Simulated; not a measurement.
# W3N4: S on a N site, part 2 of 3

What does S on a N site do to the electrons of W3N4 (Pm-3m host)? The defect is relaxed in a supercell and its densities are compared with the perfect crystal's.

DFT PBE, scalar-relativistic, plane waves, PAW. Earlier steps stand in the parts before.

## (4) The neutral defect

input.yaml reads:

```yaml
crystal:
  lattice:
    - [8.244, 0.0, 0.0]
    - [0.0, 8.244, 0.0]
    - [0.0, 0.0, 8.244]
  atoms:
    - { symbol: W, position: [0.2298579692, 0.2626579315, -0.0329798346], spin: 0.2 }
    - { symbol: W, position: [0.2384374522, 0.2409116755, 0.490666227], spin: 0.2 }
    - { symbol: W, position: [0.2604630832, 0.7630631438, -0.0178143859] }
    - { symbol: W, position: [0.261964273, 0.7457590437, 0.4877632201] }
    - { symbol: W, position: [0.7385555952, 0.2654931641, -0.0200184489] }
    - { symbol: W, position: [0.7430828201, 0.2354499971, 0.4835379612] }
    - { symbol: W, position: [0.7600156294, 0.7642509352, -0.0167702663] }
    - { symbol: W, position: [0.7616564247, 0.7360189734, 0.4841102263] }
    - { symbol: W, position: [0.0108494146, 0.2315952434, 0.2569567133], spin: 0.2 }
    - { symbol: W, position: [0.0143970639, 0.2607718258, 0.7493611708] }
    - { symbol: W, position: [-0.0179947725, 0.7354855435, 0.258693687] }
    - { symbol: W, position: [-0.0176022002, 0.7610088604, 0.759247839] }
    - { symbol: W, position: [0.5303573801, 0.227894817, 0.2613698204], spin: 0.2 }
    - { symbol: W, position: [0.5197462916, 0.2614556403, 0.757798419] }
    - { symbol: W, position: [0.4836017056, 0.7397867244, 0.2594567969] }
    - { symbol: W, position: [0.483121532, 0.7602017319, 0.7592839606] }
    - { symbol: W, position: [0.2403400508, 0.010094329, 0.2661880747], spin: 0.2 }
    - { symbol: W, position: [0.2648648948, -0.0205422921, 0.7621487033] }
    - { symbol: W, position: [0.265500779, 0.5314202828, 0.2695874067], spin: 0.2 }
    - { symbol: W, position: [0.2329282692, 0.4811416209, 0.7568043855] }
    - { symbol: W, position: [0.7447012985, 0.0130014014, 0.2591997508] }
    - { symbol: W, position: [0.7643000124, -0.0198581282, 0.7613786824] }
    - { symbol: W, position: [0.7658253923, 0.5181335211, 0.2602682752] }
    - { symbol: W, position: [0.7335021656, 0.4814054138, 0.7588594527] }
    - { symbol: S, position: [0.2715902212, 0.2733021793, 0.222868272], spin: 0.2 }
    - { symbol: "N", position: [0.2699300749, 0.2276907387, 0.729282908] }
    - { symbol: "N", position: [0.2321036074, 0.7702735486, 0.2303644361] }
    - { symbol: "N", position: [0.2332846351, 0.7288095884, 0.7332820176] }
    - { symbol: "N", position: [0.7687618305, 0.2699790816, 0.2295088107] }
    - { symbol: "N", position: [0.7663464019, 0.2290785047, 0.7317445003] }
    - { symbol: "N", position: [0.7328599147, 0.7666407144, 0.2327210414] }
    - { symbol: "N", position: [0.7338982017, 0.7297907476, 0.7328347193] }
    - { symbol: "N", position: [0.2522771326, 0.0076274283, 0.0084097944] }
    - { symbol: "N", position: [0.2477105833, -0.0058739087, 0.5118035359] }
    - { symbol: "N", position: [0.2434139026, 0.5086441595, 0.0025843096] }
    - { symbol: "N", position: [0.2531846257, 0.4959745103, 0.507570832] }
    - { symbol: "N", position: [0.7545964018, 0.0103448033, 0.0078714318] }
    - { symbol: "N", position: [0.750198582, -0.0102628966, 0.5081644881] }
    - { symbol: "N", position: [0.7456321262, 0.5102684018, 0.0064736209] }
    - { symbol: "N", position: [0.7534434894, 0.4892486425, 0.5065014598] }
    - { symbol: "N", position: [-0.0086425005, 0.2526773743, 0.0028147742] }
    - { symbol: "N", position: [-0.0076370359, 0.2432514499, 0.5047127455] }
    - { symbol: "N", position: [0.0058509173, 0.7542321276, 0.0074568425] }
    - { symbol: "N", position: [0.0075923961, 0.7455468737, 0.5074567859] }
    - { symbol: "N", position: [0.4942677533, 0.2524005589, 0.0049796025] }
    - { symbol: "N", position: [0.4960808052, 0.2418062032, 0.5055391773] }
    - { symbol: "N", position: [0.5062381998, 0.7558442014, 0.0083188576] }
    - { symbol: "N", position: [0.5087746074, 0.747453797, 0.5085681346] }
    - { symbol: "N", position: [-0.0042995766, -0.0130546714, 0.2574103309] }
    - { symbol: "N", position: [0.0090625941, 0.006807305, 0.7539340049] }
    - { symbol: "N", position: [0.0085863611, 0.4899190401, 0.2559167299] }
    - { symbol: "N", position: [-0.0110924164, 0.507126781, 0.7512280551] }
    - { symbol: "N", position: [0.4970669289, -0.0094243246, 0.2577282646] }
    - { symbol: "N", position: [0.5090982328, 0.0063522168, 0.7556444915] }
    - { symbol: "N", position: [0.5085985346, 0.4951279317, 0.2580516703] }
    - { symbol: "N", position: [0.4894812603, 0.5066885638, 0.753604269] }
magnetization:
  spin_polarized: true
basis:
  ecutwfc: 420
  fft_grid_basis: typed
kpoints:
  mp_grid: { grid: [2, 2, 2] }
hamiltonian:
  xc: pbe
  pseudopotentials: { kind: paw }
scf:
  occupations: { method: gaussian, width: 0.05 }
output:
  forces: true
  stress: false
  eigenvalues: true
  bader: true
  write_density: true
  volumetric_format: npy
  populations: true
```

Launch:

```console
> dft run input.yaml --threads 8 --pin off --max-ram 16384MiB --backend cpu --events-out ev --progress --plain --runs-dir out
```

What it wrote:

```text
Warning: RAYON_NUM_THREADS=8 ignored (pool sized by the plan → 8); use --threads N
Engine: dft, x86_64-unknown-linux-gnu
Pseudopotentials: kind: paw
Pseudopotential: W, paw, valence charge 14, recommended cutoff 420 eV (normal), W.paw
Pseudopotential: S, paw, valence charge 6, recommended cutoff 420 eV (normal), S.paw
Pseudopotential: N, paw, valence charge 5, recommended cutoff 420 eV (normal), N.paw
Functional definition: PBE
  parameter kappa = 0.804
  parameter beta = 0.06672455060314922
  exchange = pbe_x(kappa = kappa, mu = beta*pi^2/3)
  correlation = pbe_c(beta = beta)
Crystal: 56 atoms, lattice volume = 560.291 Å³
Basis set: ecut = 420 eV, 11019 PW (Γ), exchange–correlation on 120×120×120 points (8 copies of the dense FFT grid, shifted against one another)
Bands: 306, of which v1, the nominal top of the filled ones, is band 249 counted from 1 (248 counted from 0)
Symmetry: 1 space group operations
Space group: P1 (ITA 1), of the structure as read, at distance tolerance 8.2e-5 Å
Magnetic group: BNS 1.1 (UNI 1), of the structure as read, at distance tolerance 8.2e-5 Å
k-points: 8
Non-local potential: W, projectors of the file, l = 0: 3, l = 1: 2, l = 2: 2, l = 3: 1
Non-local potential: S, projectors of the file, l = 0: 2, l = 1: 2, l = 2: 2
Non-local potential: N, projectors of the file, l = 0: 2, l = 1: 2, l = 2: 1
PAW form: soft (Blöchl's): semilocal exchange-correlation on the pseudo side does not see the compensation charge
PAW one-centre angular grid: W, 590 points (default); XC on 64 Gauss nodes
PAW one-centre angular grid: S, 110 points (default); XC on 64 Gauss nodes
PAW one-centre angular grid: N, 110 points (default); XC on 64 Gauss nodes
Initial density: superposition of atomic densities (chi_scale 0.1, normalization cell, long waves kept (reshape's long-wave potential 0.01 eV rms))
Starting moments: Σ|m| = 1.4 μB on 7 of 56 sites
Initial wavefunctions: pseudopotential atomic-orbital guess
Functional: x = pbe(κ = 0.804, μ = 0.2195149727645171), c = pbe(β = 0.06672455060314922)
SCF iter   1: F=—  HF=-262079.232449 eV  |F-HF|=—  |Δ(HF+E_count)|=         —  Δρ=8.17e-2 (↑8.17e-2 ↓8.10e-2)  dr2=1.66e2  dr2_m=4.78e-2  M=0.065 μB ∫|m|=0.199 μB  β_m=0.30  ethr=3.10e-3  ⟨swp⟩=7.0  Hψ=18345  notcnv=0  defer=271
Mixer restart at iter 1: flushing history
preconditioner: auto → Kerker (q_TF=auto, 2.674 Å⁻¹)  [metal: Δε(μ)=0.023 eV  Ē_g=10.924 eV  σ=0.050 eV  W_gap=0.25  n_scr=178 (ndim 8)  ℏωp=27.4 eV  f_vac=0.000  D(μ)=6.34/eV (n_scr^D=26)]
spin=Collinear: Kerker preconditioning applied to the charge; magnetization (m = ρ↑ − ρ↓) channel mixes plain (no charge-response kernel on spin).
SCF iter   2: F=—  HF=-262048.452968 eV  |F-HF|=—  |Δ(HF+E_count)|=    3.08e1  Δρ=4.23e-2 (↑4.23e-2 ↓4.15e-2)  dr2=4.35e1  dr2_m=2.45e-2  M=0.051 μB ∫|m|=0.163 μB  β_m=0.44  ethr=3.10e-3  ⟨swp⟩=3.0  Hψ=8229  notcnv=0  defer=836
[... 11 lines left out ...]
SCF iter  14: F=—  HF=-262040.227441 eV  |F-HF|=—  |Δ(HF+E_count)|=   8.93e-8  Δρ=1.93e-6 (↑1.93e-6 ↓1.93e-6)  dr2=1.36e-7  dr2_m=1.34e-12  M=-0.000 μB ∫|m|=0.000 μB  β_m=0.92  ethr=1.37e-10  ⟨swp⟩=2.0  Hψ=7284  notcnv=0  defer=816
SCF iter  15: F=—  HF=-262040.227441 eV  |F-HF|=—  |Δ(HF+E_count)|=   2.87e-8  Δρ=9.67e-7 (↑9.67e-7 ↓9.66e-7)  dr2=4.25e-8  dr2_m=2.17e-13  M=-0.000 μB ∫|m|=0.000 μB  β_m=0.96  ethr=2.73e-11  ⟨swp⟩=2.0  Hψ=7169  notcnv=0  defer=816
SCF iter  16: F=-262040.227441 eV  HF=-262040.227441 eV  |F-HF|=1.45e-8  |Δ(HF+E_count)|=   1.92e-9  Δρ=7.18e-7 (↑7.18e-7 ↓7.18e-7)  dr2=1.86e-8  dr2_m=1.91e-14  M=-0.000 μB ∫|m|=0.000 μB  ethr=8.56e-12  ⟨swp⟩=12.4  Hψ=23261  notcnv=0
SCF 1 converged in 16 iterations: F = -262040.227441 eV  dr2 = 1.86e-8
WARN: the starting moments were not kept: the SCF closed with an absolute magnetisation of 8.9e-7 μB, where they sum to 1.4 μB in size (7 sites). That is at most 0.1 of that sum. Measured as dr2_m measures the in/out step, that magnetisation stands 1.1e-14 eV from none, at or under the dr2_threshold of 1.0e-7 eV: it is no larger than a step whose dr2_m would equal this threshold. The system may hold no moment; this SCF shows only that its start led to no more than that. To try another start: raise the starting moments (crystal.atoms[].spin, magnetization.per_species, magnetization.initial_magnetization, or on a non-collinear deck that types none of these the spinor_matrix: blocks that start its atoms; where the total moment is fixed, keep their sum and leave initial_magnetization as it is; typed ones take the place of any that the run laid by itself, positive ones on a crystal's lanthanoids without a Hubbard term where scf.initial_density.shell_occupations: [] is typed) or, if the notice of its spin-set hold's release reads "site moments contracting" or "site moments show no strong build", lengthen the hold (scf.mixing.spin_hold: { on: { confirm: 4 } }). Each may lead to a state that holds a moment. A second SCF, from the converged charge density, with the starting moments and any scf.initial_density.shell_occupations laid on it anew, would have followed, and was not run: the deck does not ask for one (magnetization.retry_lost_moments is false, the default). To let it run, set magnetization.retry_lost_moments: true and run the deck again, where that key's refused combinations let it; where memory then withholds it, that run's warning says so.
SCF converged after 16 iterations
Magnetization: -0.0000 μB (248.5000 up, 248.5000 down)
Absolute magnetization: 0.0000 μB (∫|ρ↑−ρ↓|, with the PAW one-centre terms)
Spin contamination: 0.0000 ħ² per cell (⟨S²⟩ above its minimum at these occupations)
Per-site moments (μB) at R_I (Å): [(-8.393665864207319e-9, 0.8208421006611765), (-2.599925038359124e-9, 0.8197224248402257), (-7.266965381989302e-9, 0.8369082328680948), (9.075140399837296e-9, 0.8423119529172509), (-5.986008747794356e-9, 0.8362617272541771), (-5.9828380452645426e-9, 0.8401183557975839), (-1.6433611863796756e-9, 0.8407402592443836), (8.659179028629068e-9, 0.840726687542809), (-5.907229402617286e-9, 0.8335636107155028), (-5.499166617926846e-9, 0.837453248795176), (-1.517676942767737e-8, 0.8400168291908002), (-2.3380798986926362e-8, 0.8409727243209677), (-1.6143717778800133e-8, 0.8150350705827635), (-1.581789046296008e-8, 0.8403992829834827), (-2.104044290200183e-8, 0.8363438111456062), (-2.8507806547336836e-8, 0.8418109432037099), (-3.3963535169090896e-9, 0.8250707095882671), (-7.1444471272045554e-9, 0.8358652622607873), (-1.2484963241940316e-8, 0.8192969822018824), (-2.175615381559711e-9, 0.8347360689869615), (2.500801640394343e-10, 0.8435732239018611), (1.2618127105912564e-9, 0.8376594808223417), (-5.11861382443636e-9, 0.8312337899697014), (4.8736828711316855e-9, 0.83446336311), (8.881582527576273e-10, 0.882290988016025), (1.8914989606814213e-9, 0.8197224248402257), (2.9829890314358725e-9, 0.8250707095882671), (-5.291152850267007e-10, 0.8425743338186537), (2.4740230227844093e-10, 0.8303638847303526), (3.2069934353169483e-9, 0.8480397227675992), (3.4033130408908448e-9, 0.8435732239018611), (-2.9192501671425355e-9, 0.8492963732900679), (1.5122560758157348e-8, 0.8369082328680948), (5.1797049584290235e-9, 0.837390739991377), (1.4747407216776949e-8, 0.8417835589538396), (1.3378541754505934e-9, 0.8192969822018824), (-4.910112412461646e-9, 0.8412659169172523), (-1.0329386379907024e-8, 0.8401183557975839), (-3.3194685852617115e-10, 0.8376017305061917), (-7.816612014464082e-9, 0.843089761524037), (1.2566974192400314e-8, 0.8208421006611765), (3.157265630940018e-9, 0.837453248795176), (3.102748856212247e-9, 0.8407402592443836), (3.3846179404731103e-9, 0.840726687542809), (1.9599881277028632e-8, 0.8362617272541771), (2.1116025112660405e-8, 0.8398096763317677), (4.967889422841623e-9, 0.8408650729006018), (-6.513765323536256e-9, 0.8423119529172509), (9.254445897531633e-9, 0.8335636107155028), (6.468602187646572e-9, 0.8376594808223417), (1.7997030130859753e-8, 0.8312337899697014), (-1.6130988238461438e-9, 0.8347360689869615), (1.0522539655678668e-8, 0.8150350705827635), (3.8868797893815835e-9, 0.8358652622607873), (2.790661457291854e-8, 0.8363438111456062), (2.6948314985911604e-9, 0.83446336311)]
Free energy (F): -262040.227441 eV
Harris-Foulkes:  -262040.227441 eV  (|F-HF|=1.45e-8)
Internal energy: -262040.217898 eV  (E = F + TS)
E sigma→0 (E₀):  -262040.222669 eV
Entropy (-TS):   -0.009543 eV (-0.170 meV/atom)
Fermi energy:    19.985909 eV
--- Per-component energies (eV) ---
  E_band       = -1581.249584
  E_kinetic    = 15215.710076
  E_local      = -22841.093709  (includes V_loc(G=0)·N_el)
  E_nonlocal   = 1451.152503
  E_hartree    = 8239.615570
  E_xc         = -8432.344620
  E_vxc        = -8274.658936  (∫ρ·V_xc dr)
  E_paw        = -210058.955021  (= ΣΔE_a)
  E_vpaw       = -3611.594881  (= ΣTr[D̂ρ^β])
  E_aug_tail   = 0.001784  (compensation charges beyond the density's cutoff)
  E_ewald      = -45614.304481
  E_smearing   = -0.009543  (= −TS)
  E_closure    = 0.000000  (closes the sum)
  Σ components = -262040.227441   (vs F -262040.227441, Δ=0.00e0)
--- Forces (eV/Å), atoms counted from 1 ---
  atom   1  W      0.00128515    -0.00823191     0.01043162
  atom   2  W     -0.00171521    -0.00848964    -0.03974011
  atom   3  W     -0.00184172    -0.00361447    -0.00013500
  atom   4  W     -0.00214258    -0.01885236    -0.00089097
  atom   5  W      0.01447530     0.01400720    -0.00253273
  atom   6  W     -0.00257124     0.04585466     0.00626263
  atom   7  W      0.00037806     0.01127340    -0.01585796
  atom   8  W      0.01009170     0.03029255     0.00853211
  atom   9  W     -0.00511874    -0.00789876    -0.00699315
  atom  10  W      0.00268150    -0.00074781     0.00585514
  atom  11  W     -0.00457824     0.00132591     0.00512826
  atom  12  W     -0.00284162     0.00988732     0.00497389
  atom  13  W      0.00865797    -0.00178287     0.00293462
  atom  14  W      0.01592257    -0.00146180    -0.00211571
  atom  15  W     -0.00798818    -0.01398176    -0.00189273
  atom  16  W     -0.00472141     0.00232477    -0.00376998
  atom  17  W     -0.00929470     0.00580550     0.00374492
  atom  18  W      0.00097649    -0.00875678     0.00079693
  atom  19  W      0.00232815    -0.01633087    -0.00146352
  atom  20  W      0.00555463     0.01611896    -0.00032777
  atom  21  W     -0.00739470    -0.03131189    -0.02403217
  atom  22  W      0.00749538    -0.00884459     0.00162787
  atom  23  W      0.01350180    -0.02010650    -0.01120718
  atom  24  W      0.00179840    -0.02105780     0.00836047
  atom  25  S      0.02483718     0.01538372     0.03455728
  atom  26  N     -0.00410884     0.00895638    -0.00125457
  atom  27  N     -0.00455355     0.01462196    -0.00287088
  atom  28  N     -0.00442326    -0.00163879    -0.00076614
  atom  29  N      0.01156781    -0.00413475    -0.00349260
  atom  30  N     -0.01022913    -0.00036427    -0.00043946
  atom  31  N     -0.00315248    -0.01236281     0.01313966
  atom  32  N     -0.00825100    -0.00529976     0.00189893
  atom  33  N     -0.00464505     0.00596866     0.00333277
  atom  34  N      0.00195693    -0.00195950    -0.01104547
  atom  35  N     -0.00100954    -0.00032924    -0.00372796
  atom  36  N     -0.00425975    -0.00162493     0.00315647
  atom  37  N      0.00054634     0.01055295    -0.00042171
  atom  38  N      0.00225705    -0.00455593     0.00931587
  atom  39  N     -0.00111492     0.00005037    -0.00497935
  atom  40  N     -0.00631726     0.00098615     0.00142958
  atom  41  N     -0.01230046    -0.00944773    -0.00175394
  atom  42  N     -0.00544973     0.00153032     0.00278117
  atom  43  N     -0.00012180    -0.00276766    -0.00035007
  atom  44  N      0.00066810    -0.00562660    -0.00342325
  atom  45  N     -0.01714760    -0.00386916     0.01073725
  atom  46  N     -0.00080165    -0.00313643    -0.00064728
  atom  47  N      0.01008137     0.00177734     0.00111346
  atom  48  N     -0.00034915    -0.00216378    -0.00651218
  atom  49  N     -0.00255985     0.01239666    -0.00078271
  atom  50  N     -0.00667327    -0.00094145     0.00094297
  atom  51  N     -0.00634934     0.00033413     0.00750812
  atom  52  N      0.00015210    -0.00529700    -0.00387557
  atom  53  N      0.00636054     0.01022538     0.00348840
  atom  54  N      0.00620023     0.00566163     0.00244695
  atom  55  N      0.00073547     0.01176004     0.00549797
  atom  56  N      0.00354342    -0.00011539    -0.00278853
  max |Σ_I F_I| component: 9.54e-5 eV/Å
--- Band table (eV; the first three rows and the last of 16) ---
[... 4 lines left out ...]
--- Löwdin populations: 56 sites ---
  site symbol       q [e]    m [muB]
     0      W     13.1548    -0.0000
     1      W     13.0955    -0.0000
     2      W     12.9925    -0.0000
     3      W     12.9896     0.0000
     4      W     12.9857    -0.0000
     5      W     12.9822    -0.0000
     6      W     12.9894    -0.0000
     7      W     12.9829     0.0000
     8      W     13.1208    -0.0000
     9      W     13.0042    -0.0000
    10      W     13.0132    -0.0000
    11      W     12.9982    -0.0000
    12      W     13.1471    -0.0000
    13      W     13.0038    -0.0000
    14      W     12.9978    -0.0000
    15      W     12.9944    -0.0000
    16      W     13.1135    -0.0000
    17      W     13.0028    -0.0000
    18      W     13.1476    -0.0000
    19      W     12.9881    -0.0000
    20      W     12.9892    -0.0000
    21      W     12.9952     0.0000
    22      W     12.9884    -0.0000
    23      W     12.9919     0.0000
    24      S      5.5946     0.0000
    25      N      5.6483     0.0000
    26      N      5.6527     0.0000
    27      N      5.6557    -0.0000
    28      N      5.6641     0.0000
    29      N      5.6580     0.0000
    30      N      5.6581     0.0000
    31      N      5.6643    -0.0000
    32      N      5.7103     0.0000
    33      N      5.6860     0.0000
    34      N      5.7164     0.0000
    35      N      5.6850     0.0000
    36      N      5.7041    -0.0000
    37      N      5.7045    -0.0000
    38      N      5.7069     0.0000
    39      N      5.7041    -0.0000
    40      N      5.6930     0.0000
    41      N      5.6749     0.0000
    42      N      5.6995     0.0000
    43      N      5.7038     0.0000
    44      N      5.7139     0.0000
    45      N      5.6988     0.0000
    46      N      5.7013     0.0000
    47      N      5.7004    -0.0000
    48      N      5.6849     0.0000
    49      N      5.7059     0.0000
    50      N      5.7061     0.0000
    51      N      5.7047    -0.0000
    52      N      5.6818     0.0000
    53      N      5.7040     0.0000
    54      N      5.7119     0.0000
    55      N      5.7044     0.0000
  spilling = 0.004686 (of n_electrons = 497.000000)
--- Bader charges: 56 sites ---
  site symbol  charge [e]  shift [e]    m [muB]
     0      W      1.7901     0.0002     0.0000
     1      W      1.8954     0.0011     0.0000
     2      W      1.9247     0.0007     0.0000
     3      W      1.9200     0.0010     0.0000
     4      W      1.9247     0.0007     0.0000
     5      W      1.9364     0.0008     0.0000
     6      W      1.9210     0.0009     0.0000
     7      W      1.9325     0.0009     0.0000
     8      W      1.8736     0.0012     0.0000
     9      W      1.8972     0.0010     0.0000
    10      W      1.8954     0.0009     0.0000
    11      W      1.9147     0.0009     0.0000
    12      W      1.7948     0.0003     0.0000
    13      W      1.9015     0.0008     0.0000
    14      W      1.9178     0.0008     0.0000
    15      W      1.9149     0.0010     0.0000
    16      W      1.8718     0.0011     0.0000
    17      W      1.8959     0.0008     0.0000
    18      W      1.7816     0.0002     0.0000
    19      W      1.9130     0.0007     0.0000
    20      W      1.9163     0.0011     0.0000
    21      W      1.9045     0.0009     0.0000
    22      W      1.9183     0.0006     0.0000
    23      W      1.9036     0.0009     0.0000
    24      S     -1.1217     0.0048     0.0000
    25      N     -1.5705     0.0008     0.0000
    26      N     -1.5770     0.0009     0.0000
    27      N     -1.5842     0.0014     0.0000
    28      N     -1.5799     0.0011     0.0000
    29      N     -1.5863     0.0013     0.0000
    30      N     -1.5893     0.0013     0.0000
    31      N     -1.5873     0.0015     0.0000
    32      N     -1.3725     0.0005     0.0000
    33      N     -1.3982     0.0000     0.0000
    34      N     -1.3542     0.0006     0.0000
    35      N     -1.3847     0.0001     0.0000
    36      N     -1.3949     0.0004     0.0000
    37      N     -1.3925     0.0004     0.0000
    38      N     -1.3940     0.0004     0.0000
    39      N     -1.3984     0.0004     0.0000
    40      N     -1.3774     0.0002     0.0000
    41      N     -1.4036     0.0002     0.0000
    42      N     -1.3944     0.0004     0.0000
    43      N     -1.3960     0.0004     0.0000
    44      N     -1.3553     0.0006     0.0000
    45      N     -1.3809     0.0004     0.0000
    46      N     -1.3975     0.0004     0.0000
    47      N     -1.3945     0.0004     0.0000
    48      N     -1.3965     0.0001     0.0000
    49      N     -1.3933     0.0003     0.0000
    50      N     -1.3705     0.0003     0.0000
    51      N     -1.3929     0.0003     0.0000
    52      N     -1.3816     0.0003     0.0000
    53      N     -1.3899     0.0003     0.0000
    54      N     -1.3558     0.0004     0.0000
    55      N     -1.3941     0.0002     0.0000
  estimated error of the sums over rays = 8.1e-4 e
```

It took 2.4 min on 8 threads of Intel Xeon Platinum 8375C at 2.90GHz (Ice Lake), shared host; peak memory 6.5 GiB.

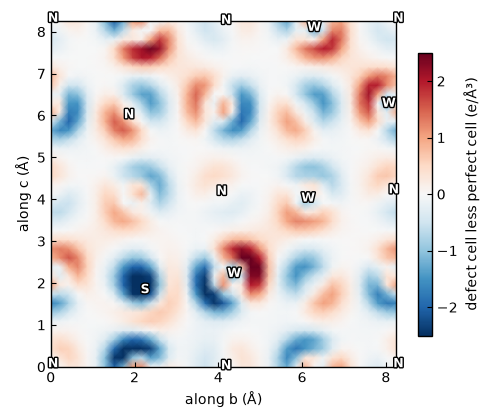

Density of the defect cell less that of the perfect one in a lattice plane of the grid's cell (edges 8.24 and 8.24 Å, at 0.260 of the third edge), which holds W and S and N; moved atoms show as pairs of gain and loss.

(Part 2 of 3 ends here.)
